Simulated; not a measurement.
# What the image correction does: Si_Mg(2) in CaMg₃Si₄O₁₂

Si on a Mg site (Si_Mg(2)) in CaMg₃Si₄O₁₂ (C2), in a supercell of 80 atoms, by PBEsol. The number in brackets tells inequivalent sites apart, in the order of the run's input. The same total energies are turned into formation energies twice: with the image charges screened by the host's static dielectric constant, and with the electronic dielectric constant.

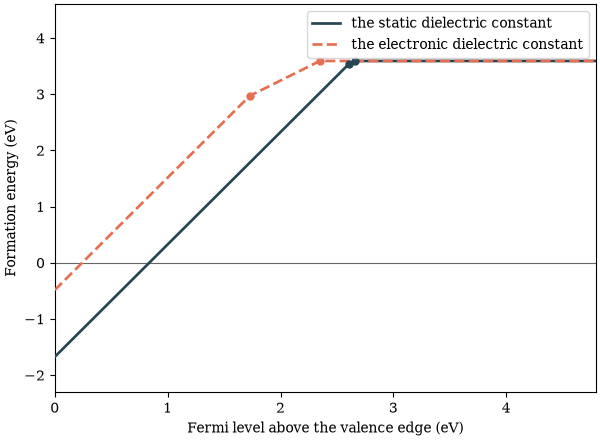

| charge state | static dielectric constant (eV) | the electronic dielectric constant (eV) | difference (eV) |
| --- | --- | --- | --- |
| +2 | −1.67 | −0.49 | 1.19 |
| +1 | 0.93 | 1.24 | 0.31 |
| 0 | 3.59 | 3.59 | 0.00 |

The ions were relaxed, so their share of the screening is missing; the state +2 shifts up by 1.19 eV, while the neutral one stays. ε(+2/+1) moves from 2.61 to 1.73 eV above the valence edge. Energies are for the Fermi level at the valence edge, with pure elements as references.

Unless a measurement is named, the values are calculated.

Measured cost of this study's runs, whether or not they are used above, all on 4 threads of Arm Neoverse V1, shared host:

| run | level | formula | atoms | charge | k-mesh | cutoff | runs | wall time |
| --- | --- | --- | --- | --- | --- | --- | --- | --- |
| cell relaxation | PBEsol | CaMg3Si4O12 | 20 | 0 | 5×5×6 | 420 eV | 1 | 4.5 min |
| DFPT phonons | PBEsol | CaMg3Si4O12 | 20 | 0 | 4×4×5 | 420 eV | 1 | 23 min |
| SCF | PBEsol | CaMg3Si4O12 | 20 | 0 | 5×5×6 | 420 eV | 1 | 23 s |
| SCF | PBEsol | CaMg3Si4O12 | 80 | 0 | 1×1×1 | 420 eV | 1 | 15 s |
| relaxation of atoms | PBEsol | CaMg3Si4O12 | 80 | 0 | 1×1×1 | 420 eV | 2 | 22 to 69 s each |
| relaxation of atoms | PBEsol | Ca4Mg11Si17O48 | 80 | 0 to +2 | 1×1×1 | 420 eV | 2 | 2.4 to 2.5 min each |
| relaxation of atoms | PBEsol, spin-polarised | Ca4Mg11Si17O48 | 80 | +1 | 1×1×1 | 420 eV | 1 | 3.5 min |
| relaxation of atoms | PBEsol | CaMg3Si4O12 | 40 | 0 | 1×1×2 | 420 eV | 1 | 18 s |
| SCF and bands | PBEsol | CaMg3Si4O12 | 20 | 0 | 5×5×6 | 420 eV | 2 | 3.9 min each |
| SCF, from a saved state | PBEsol | Ca4Mg11Si17O48 | 80 | 0 to +2 | 2×2×2 | 420 eV | 4 | 1.7 to 2 min each |
| SCF and fields at the nuclei, from a saved state | PBEsol, spin-polarised | Ca4Mg11Si17O48 | 80 | +1 | 2×2×2 | 420 eV | 1 | 3.7 min |
| SCF | PBEsol | CaMg3Si4O12 | 40 | 0 | 2×2×4 | 420 eV | 1 | 53 s |
| place-levels (post-processing) | PBEsol | Ca4Mg11Si17O48 | 80 | 0 | – | – | 1 | 0.41 s |
| place-levels (post-processing) (altered settings) | PBEsol | Ca4Mg11Si17O48 | 80 | 0 | – | – | 1 | 0.41 s |

Each time is that of one step. Some steps read the files of earlier runs, which need not all be listed here.
